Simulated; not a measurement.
**LiPH₂ (triplet): one geometry, many settings at distance P1–H4 = 2.235 Å**

What do other methods and options give for LiPH₂ (triplet) at this geometry, and how long do they take?

Computed with an electronic-structure code, Gaussian basis. Level: the settings change from run to run.

44 further runs of the same task are left out: 23 for a known fault of the program, 18 that didn't finish, 3 set aside as unsound or not needed.

### Step 1. The system

The geometry derives from a PBE0/def2-TZVP stationary point (not a proven minimum). One bond is set to the value named and the two fragments are kept rigid.

4 atoms, charge 0, spin multiplicity 3.

Atoms are counted from 1 here; the program's logs count them from 0.

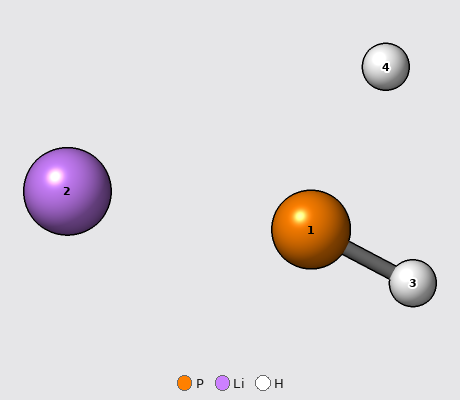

The structure; phosphorus orange, lithium purple, hydrogen white; atoms are numbered from 1 in the order of the file.

### Step 2. CASCI(2,3)/6-31G

The input, in.yaml:

```yaml
crystal:
  periodic: [false, false, false]
  atoms:
    - {symbol: P, position_ang: [0.000000, 0.047060, 0.483195]}
    - {symbol: Li, position_ang: [0.000000, 0.018631, -2.583209]}
    - {symbol: H, position_ang: [0.000000, 0.524041, 1.831121]}
    - {symbol: H, position_ang: [0.000000, -2.098478, 1.109208]}
basis:
  gaussian: {orbitals: 6-31G}
magnetization: {spin_polarized: false, initial_magnetization: 2}
correlation: {active_space: {window: {electrons: 2, orbitals: 3}, fixed_orbitals: true}}
output: {forces: true}
```

Started as:

```bash
$ dft run in.yaml --threads 1 --pin off --events-out ev --progress --plain --max-ram 2393MiB
```

What it wrote:

```text
Functional definition: HF
  name "HF"
  cite "Fock, Z. Phys. 61, 126 (1930) doi:10.1007/BF01340294"
  parent pbe
  exchange = exact_x
  correlation = 0
330 factors; integrals over basis functions are off by at most 2.5e-4 eV
mean field evaluation 1: about -9500.2742 eV, gradient 5.7e0 eV
mean field evaluation 2: about -9500.3165 eV, gradient 5.8e0 eV
mean field evaluation 4: about -9500.6744 eV, gradient 9.1e-1 eV
mean field evaluation 8: about -9500.7781 eV, gradient 1.0e0 eV
mean field evaluation 16: about -9500.8994 eV, gradient 1.9e-1 eV
mean field evaluation 32: about -9499.9412 eV, gradient 3.0e-2 eV
mean field evaluation 64: about -9499.9998 eV, gradient 4.8e-1 eV
mean field evaluation 96: about -9500.9000 eV, gradient 3.5e-1 eV
mean field evaluation 128: about -9499.9413 eV, gradient 8.7e-4 eV
mean field -9500.90137453 eV, -349.1516855718 hartree, gradient 2.4e-6 eV, S^2 2.000000; 12 other end points of the search recorded, 0 dependent functions left out
reference -9500.90137453 eV, -349.1516855718 hartree; 11, 9 occupied and 15, 17 virtual orbitals, 330 factors
state -9500.90137453 eV, -349.1516855718 hartree
the calculation of the forces begins
Total energy: -9500.90137453 eV, -349.1516855718 hartree
Atom 0 at     0.000000     0.047060     0.483195 Å, force     0.000000    -3.444599     0.976742 eV/Å
Atom 1 at     0.000000     0.018631    -2.583209 Å, force    -0.000000     0.030126    -0.101595 eV/Å
Atom 2 at     0.000000     0.524041     1.831121 Å, force    -0.000000     0.055655     0.078076 eV/Å
Atom 3 at     0.000000    -2.098478     1.109208 Å, force    -0.000000     3.358817    -0.953223 eV/Å
Dipole moment:    -0.000000     0.137670     0.631223 e Å
```

It took 0.54 s on 1 thread of Intel Xeon at 2.60GHz, shared host.

From the report: 4 determinants; active occupations 1.00, 1.00, 0.00. With so small a space the active step adds no correlation: the energy is the mean field's.

### Step 3. MP2 on UHF/6-31G

in.yaml: that of step 2 with these lines changed.

```diff
@@ -9,4 +9,4 @@
   gaussian: {orbitals: 6-31G}
-magnetization: {spin_polarized: false, initial_magnetization: 2}
-correlation: {active_space: {window: {electrons: 2, orbitals: 3}, fixed_orbitals: true}}
+magnetization: {spin_polarized: true, initial_magnetization: 2}
+correlation: {method: mp2, electrons: valence}
 output: {forces: true}
```

Same command.

What it wrote:

```text
Functional definition: HF
  name "HF"
  cite "Fock, Z. Phys. 61, 126 (1930) doi:10.1007/BF01340294"
  parent pbe
  exchange = exact_x
  correlation = 0
330 factors; integrals over basis functions are off by at most 2.5e-4 eV
mean field evaluation 1: about -9499.9939 eV, gradient 6.2e0 eV
mean field evaluation 2: about -9500.0387 eV, gradient 6.3e0 eV
mean field evaluation 4: about -9500.7357 eV, gradient 1.3e0 eV
mean field evaluation 8: about -9500.8901 eV, gradient 3.2e-1 eV
mean field evaluation 16: about -9501.1701 eV, gradient 8.2e-1 eV
mean field evaluation 32: about -9501.6948 eV, gradient 3.9e-1 eV
mean field evaluation 64: about -9500.8035 eV, gradient 3.9e0 eV
mean field evaluation 96: about -9499.6555 eV, gradient 5.5e0 eV
mean field evaluation 128: about -9501.0931 eV, gradient 1.7e0 eV
mean field evaluation 160: about -9500.8880 eV, gradient 4.7e-1 eV
mean field evaluation 192: about -9501.3668 eV, gradient 2.3e0 eV
mean field -9501.70093374 eV, -349.1810688307 hartree, gradient 2.8e-6 eV, S^2 2.670917; 11 other end points of the search recorded, 0 dependent functions left out
5 core orbitals not correlated: weight in the atoms' cores, before any rotation towards them, 1.000 or more for the frozen orbitals, at most 0.000 for the correlated occupied ones
reference -9501.70093374 eV, -349.1810688307 hartree; 6, 4 occupied and 15, 17 virtual orbitals, 330 factors
second order -1.00623963 eV of doubles, -0.00000000 eV of singles
the calculation of the forces begins
Total energy: -9502.70717337 eV, -349.2180474551 hartree
Atom 0 at     0.000000     0.047060     0.483195 Å, force     0.000000    -1.527688    -0.063936 eV/Å
Atom 1 at     0.000000     0.018631    -2.583209 Å, force     0.000000    -0.006470    -0.084558 eV/Å
Atom 2 at     0.000000     0.524041     1.831121 Å, force    -0.000000     0.096236     0.520841 eV/Å
Atom 3 at     0.000000    -2.098478     1.109208 Å, force    -0.000000     1.437922    -0.372347 eV/Å
Dipole moment:    -0.000000     0.112407     0.734972 e Å
```

Wall time 0.75 s (1 thread of Intel Xeon at 2.60GHz, shared host).

From the report: ⟨S²⟩ of the determinant 2.671 (pure triplet: 2.00). The determinant is far from a pure spin state, so its energy mixes those of several spin states (harmless only where they are near-degenerate, as at dissociation).

### Step 4. MRCISD+Q(relaxed)(6,6)/STO-3G

in.yaml: that of step 3 with these lines changed.

```diff
@@ -8,5 +8,4 @@
 basis:
-  gaussian: {orbitals: 6-31G}
-magnetization: {spin_polarized: true, initial_magnetization: 2}
-correlation: {method: mp2, electrons: valence}
-output: {forces: true}
+  gaussian: {orbitals: STO-3G}
+magnetization: {spin_polarized: false, initial_magnetization: 2}
+correlation: {method: fic_mrcisd_q_relaxed, electrons: outside_noble_gas, active_space: {window: {electrons: 6, orbitals: 6}}}
```

The command is unchanged.

What it wrote:

```text
Functional definition: HF
  name "HF"
  cite "Fock, Z. Phys. 61, 126 (1930) doi:10.1007/BF01340294"
  parent pbe
  exchange = exact_x
  correlation = 0
179 factors; integrals over basis functions are off by at most 2.3e-4 eV
mean field evaluation 1: about -9392.0119 eV, gradient 1.1e1 eV
mean field evaluation 2: about -9392.0447 eV, gradient 1.0e1 eV
mean field evaluation 4: about -9393.1248 eV, gradient 5.9e-1 eV
mean field evaluation 8: about -9393.1331 eV, gradient 2.4e-1 eV
mean field evaluation 16: about -9391.7530 eV, gradient 3.3e0 eV
mean field evaluation 32: about -9392.0701 eV, gradient 6.0e-2 eV
mean field -9393.13509560 eV, -345.1913478675 hartree, gradient 3.0e-6 eV, S^2 2.000000; 2 other end points of the search recorded, 0 dependent functions left out
reference -9393.13509560 eV, -345.1913478675 hartree; 11, 9 occupied and 5, 7 virtual orbitals, 179 factors
state -9396.00885341 eV, -345.2969565192 hartree
contracted CI cycle   1: correlation -0.00000000 eV, -0.0000000000 hartree, residual 2.63e0 eV
contracted CI cycle   2: correlation -0.24007685 eV, -0.0088226615 hartree, residual 7.26e-1 eV
contracted CI cycle   3: correlation -0.26557111 eV, -0.0097595583 hartree, residual 3.24e-1 eV
contracted CI cycle   4: correlation -0.27010301 eV, -0.0099261027 hartree, residual 1.83e-1 eV
contracted CI cycle   5: correlation -0.27130106 eV, -0.0099701300 hartree, residual 8.18e-2 eV
contracted CI cycle   6: correlation -0.27154855 eV, -0.0099792253 hartree, residual 3.86e-2 eV
contracted CI cycle   7: correlation -0.27161334 eV, -0.0099816062 hartree, residual 1.77e-2 eV
contracted CI cycle   8: correlation -0.27162763 eV, -0.0099821314 hartree, residual 8.94e-3 eV
contracted CI cycle   9: correlation -0.27163114 eV, -0.0099822601 hartree, residual 4.00e-3 eV
contracted CI cycle  10: correlation -0.27163187 eV, -0.0099822870 hartree, residual 1.76e-3 eV
contracted CI cycle  11: correlation -0.27163203 eV, -0.0099822930 hartree, residual 9.18e-4 eV
state -9396.00885341 eV, -345.2969565192 hartree; corrected -9396.28441724 eV, -345.3070833031 hartree
Total energy: -9396.28441724 eV, -345.3070833031 hartree
```

Run time: 0.93 s. Hardware: 1 thread of Intel Xeon at 2.60GHz, shared host.

From the report: 200 determinants; active occupations 1.97, 1.67, 1.00, 1.00, 0.33, 0.03.

### Step 5. CCSD(T) on UHF/6-31++G**

The input, in.yaml:

```yaml
crystal:
  periodic: [false, false, false]
  atoms:
    - {symbol: P, position_ang: [0.000000, 0.047060, 0.483195]}
    - {symbol: Li, position_ang: [0.000000, 0.018631, -2.583209]}
    - {symbol: H, position_ang: [0.000000, 0.524041, 1.831121]}
    - {symbol: H, position_ang: [0.000000, -2.098478, 1.109208]}
basis:
  gaussian: {orbitals: "6-31++G**"}
magnetization: {spin_polarized: true, initial_magnetization: 2}
correlation: {method: ccsd_t, electrons: outside_noble_gas}
```

Launched as before.

What it wrote:

```text
Functional definition: HF
  name "HF"
  cite "Fock, Z. Phys. 61, 126 (1930) doi:10.1007/BF01340294"
  parent pbe
  exchange = exact_x
  correlation = 0
491 factors; integrals over basis functions are off by at most 7.4e-4 eV
mean field evaluation 1: about -9500.7572 eV, gradient 7.2e0 eV
mean field evaluation 2: about -9500.7761 eV, gradient 7.2e0 eV
mean field evaluation 4: about -9501.5152 eV, gradient 1.2e0 eV
mean field evaluation 8: about -9501.6366 eV, gradient 3.9e-1 eV
mean field evaluation 16: about -9501.8464 eV, gradient 9.8e-1 eV
mean field evaluation 32: about -9502.3371 eV, gradient 1.0e0 eV
mean field evaluation 64: about -9501.8638 eV, gradient 2.6e0 eV
mean field evaluation 96: about -9501.4494 eV, gradient 1.8e0 eV
mean field evaluation 128: about -9501.6139 eV, gradient 6.0e-1 eV
mean field evaluation 160: about -9501.4511 eV, gradient 1.9e0 eV
mean field evaluation 192: about -9501.6639 eV, gradient 1.6e0 eV
mean field evaluation 224: about -9500.6773 eV, gradient 1.8e-1 eV
mean field evaluation 256: about -9501.9984 eV, gradient 2.7e-1 eV
mean field evaluation 288: about -9501.6690 eV, gradient 1.5e0 eV
mean field evaluation 320: about -9500.8208 eV, gradient 4.0e0 eV
mean field evaluation 352: about -9501.5939 eV, gradient 4.6e-1 eV
mean field evaluation 384: about -9501.6559 eV, gradient 3.0e-1 eV
mean field evaluation 416: about -9501.6504 eV, gradient 2.7e-1 eV
mean field evaluation 448: about -9501.5805 eV, gradient 5.4e-1 eV
mean field evaluation 480: about -9501.6312 eV, gradient 6.2e-1 eV
mean field evaluation 512: about -9501.6313 eV, gradient 4.1e-1 eV
mean field evaluation 544: about -9502.0057 eV, gradient 2.7e-2 eV
mean field evaluation 576: about -9501.3449 eV, gradient 3.2e-1 eV
mean field evaluation 608: about -9501.6353 eV, gradient 1.5e0 eV
mean field evaluation 640: about -9501.5494 eV, gradient 1.1e0 eV
mean field evaluation 672: about -9500.7232 eV, gradient 9.8e-2 eV
mean field evaluation 704: about -9500.8765 eV, gradient 2.2e0 eV
mean field evaluation 736: about -9499.9870 eV, gradient 1.9e0 eV
mean field evaluation 768: about -9500.0712 eV, gradient 1.5e0 eV
mean field evaluation 800: about -9500.2383 eV, gradient 1.3e0 eV
mean field evaluation 832: about -9499.6385 eV, gradient 7.9e-3 eV
mean field evaluation 864: about -9497.9415 eV, gradient 9.0e0 eV
mean field evaluation 896: about -9500.6519 eV, gradient 1.4e-1 eV
mean field -9502.40094058 eV, -349.2067936075 hartree, gradient 4.9e-6 eV, S^2 2.669731; 18 other end points of the search recorded, 0 dependent functions left out
determinant -9502.40094058 eV, -349.2067936075 hartree, with singles and doubles -9505.70030504 eV, -349.3280430152 hartree
determinant -9502.00583140 eV, -349.1922736130 hartree, with singles and doubles -9505.60358821 eV, -349.3244887370 hartree
determinant -9500.72746240 eV, -349.1452944188 hartree, with singles and doubles -9503.83271672 eV, -349.2594104101 hartree
determinant -9500.67840123 eV, -349.1434914540 hartree, with singles and doubles -9504.02198882 eV, -349.2663660315 hartree
determinant -9500.67791858 eV, -349.1434737172 hartree, with singles and doubles -9503.95312233 eV, -349.2638352348 hartree
determinant -9500.59357915 eV, -349.1403743002 hartree, with singles and doubles -9504.41855002 eV, -349.2809393868 hartree
determinant -9500.52324242 eV, -349.1377894728 hartree, with singles and doubles -9503.42667289 eV, -349.2444885749 hartree
determinant -9499.89257820 eV, -349.1146129904 hartree, with singles and doubles -9503.24259651 eV, -349.2377238924 hartree
determinant -9499.63847878 eV, -349.1052750091 hartree, with singles and doubles -9503.05007322 eV, -349.2306487923 hartree
determinant -9502.40094058 eV, -349.2067936075 hartree, with singles and doubles -9505.74688343 eV, -349.3297547394 hartree
determinant -9502.00583140 eV, -349.1922736130 hartree, with singles and doubles -9505.70382225 eV, -349.3281722704 hartree
determinant -9501.71307640 eV, -349.1815150651 hartree, with singles and doubles -9505.79115959 eV, -349.3313818583 hartree
6 core orbitals not correlated: weight in the atoms' cores, before any rotation towards them, 1.000 or more for the frozen orbitals, at most 0.000 for the correlated occupied ones
reference -9502.40094058 eV, -349.2067936075 hartree; 5, 3 occupied and 43, 45 virtual orbitals, 491 factors
second order -2.34102750 eV of doubles, -0.00000000 eV of singles
cycle   1  -3.34594022 eV  change    2.6e-6 eV  update   5.1e-6
cycle   2  -3.34593415 eV  change    6.1e-6 eV  update   4.3e-6
cycle   3  -3.34592590 eV  change    8.2e-6 eV  update   3.2e-6
cycle   4  -3.34591846 eV  change    7.4e-6 eV  update   2.0e-6
perturbative correction -0.14439917 eV, -0.0053065715 hartree
Total energy: -9505.89125820 eV, -349.3350604143 hartree
```

It took 14 s on 1 thread of Intel Xeon at 2.60GHz, shared host.

From the report: ⟨S²⟩ of the determinant 2.670 (pure triplet: 2.00); correlation -3.4903 eV; T1 0.083; largest double amplitude 0.11. The determinant is far from a pure spin state, so its energy mixes those of several spin states (harmless only where they are near-degenerate, as at dissociation).

### Step 6. MP2 on UHF/6-31G

in.yaml: that of step 5 with these lines changed.

```diff
@@ -8,4 +8,5 @@
 basis:
-  gaussian: {orbitals: "6-31++G**"}
+  gaussian: {orbitals: 6-31G}
 magnetization: {spin_polarized: true, initial_magnetization: 2}
-correlation: {method: ccsd_t, electrons: outside_noble_gas}
+correlation: {method: mp2, electrons: valence}
+accuracy: high
```

The command is unchanged.

What it wrote:

```text
Functional definition: HF
  name "HF"
  cite "Fock, Z. Phys. 61, 126 (1930) doi:10.1007/BF01340294"
  parent pbe
  exchange = exact_x
  correlation = 0
561 factors; integrals over basis functions are off by at most 3.4e-9 eV
mean field evaluation 1: about -9500.0039 eV, gradient 6.2e0 eV
mean field evaluation 2: about -9500.0438 eV, gradient 6.2e0 eV
mean field evaluation 4: about -9500.7364 eV, gradient 1.3e0 eV
mean field evaluation 8: about -9500.8907 eV, gradient 3.2e-1 eV
mean field evaluation 16: about -9501.1641 eV, gradient 9.2e-1 eV
mean field evaluation 32: about -9501.5344 eV, gradient 1.9e0 eV
mean field evaluation 64: about -9500.6583 eV, gradient 2.4e-1 eV
mean field evaluation 96: about -9501.1642 eV, gradient 8.8e-1 eV
mean field evaluation 128: about -9501.1896 eV, gradient 5.9e-7 eV
mean field evaluation 160: about -9500.0485 eV, gradient 4.8e-1 eV
mean field evaluation 192: about -9500.3020 eV, gradient 5.5e0 eV
mean field evaluation 224: about -9499.9788 eV, gradient 9.8e-2 eV
mean field -9501.70098812 eV, -349.1810708291 hartree, gradient 2.2e-8 eV, S^2 2.670922; 11 other end points of the search recorded, 0 dependent functions left out
5 core orbitals not correlated: weight in the atoms' cores, before any rotation towards them, 1.000 or more for the frozen orbitals, at most 0.000 for the correlated occupied ones
reference -9501.70098812 eV, -349.1810708291 hartree; 6, 4 occupied and 15, 17 virtual orbitals, 561 factors
second order -1.00624762 eV of doubles, -0.00000000 eV of singles
Total energy: -9502.70723573 eV, -349.2180497469 hartree
```

Wall time 0.93 s (1 thread of Intel Xeon at 2.60GHz, shared host).

From the report: ⟨S²⟩ of the determinant 2.671 (pure triplet: 2.00). The determinant is far from a pure spin state, so its energy mixes those of several spin states (harmless only where they are near-degenerate, as at dissociation).

### Step 7. HF/cc-pVDZ

in.yaml: that of step 6 with these lines changed.

```diff
@@ -8,5 +8,5 @@
 basis:
-  gaussian: {orbitals: 6-31G}
+  gaussian: {orbitals: cc-pVDZ, fitting: {mean_field: def2-universal-jkfit}}
 magnetization: {spin_polarized: true, initial_magnetization: 2}
-correlation: {method: mp2, electrons: valence}
-accuracy: high
+hamiltonian: {xc: hf}
+output: {forces: true, orbitals: {seedname: orbitals}}
```

Launched as before.

What it wrote:

```text
Functional definition: HF
  name "HF"
  cite "Fock, Z. Phys. 61, 126 (1930) doi:10.1007/BF01340294"
  parent pbe
  exchange = exact_x
  correlation = 0
215 factors; integrals over basis functions are off by at most 5.7e-1 eV
mean field evaluation 1: about -9501.1659 eV, gradient 7.3e0 eV
mean field evaluation 2: about -9501.8530 eV, gradient 2.5e0 eV
mean field evaluation 4: about -9502.0256 eV, gradient 8.9e-1 eV
mean field evaluation 8: about -9502.1528 eV, gradient 5.8e-1 eV
mean field evaluation 16: about -9502.2649 eV, gradient 5.5e0 eV
mean field evaluation 32: about -9501.8472 eV, gradient 2.1e-1 eV
mean field evaluation 64: about -9502.2660 eV, gradient 4.7e-1 eV
mean field evaluation 96: about -9500.5088 eV, gradient 3.1e0 eV
mean field -9502.96162838 eV, -349.2273985042 hartree, gradient 1.5e-5 eV, S^2 2.667699; 7 other end points of the search recorded, 0 dependent functions left out
the calculation of the forces begins
reference -9502.96162838 eV, -349.2273985042 hartree; 11, 9 occupied and 31, 33 virtual orbitals, 215 factors
Total energy: -9502.96162838 eV, -349.2273985042 hartree
Atom 0 at     0.000000     0.047060     0.483195 Å, force     0.000000    -0.999168     0.587077 eV/Å
Atom 1 at     0.000000     0.018631    -2.583209 Å, force     0.000000    -0.010722    -0.145363 eV/Å
Atom 2 at     0.000000     0.524041     1.831121 Å, force    -0.000000    -0.148995    -0.150360 eV/Å
Atom 3 at     0.000000    -2.098478     1.109208 Å, force    -0.000000     1.158885    -0.291353 eV/Å
Dipole moment:     0.000000     0.118455     0.726149 e Å
```

Wall time 0.72 s (1 thread of Intel Xeon at 2.60GHz, shared host).

From the report: ⟨S²⟩ of the determinant 2.668 (pure triplet: 2.00). The determinant is far from a pure spin state, so its energy mixes those of several spin states (harmless only where they are near-degenerate, as at dissociation).

(Part 1 of 2 ends here.)
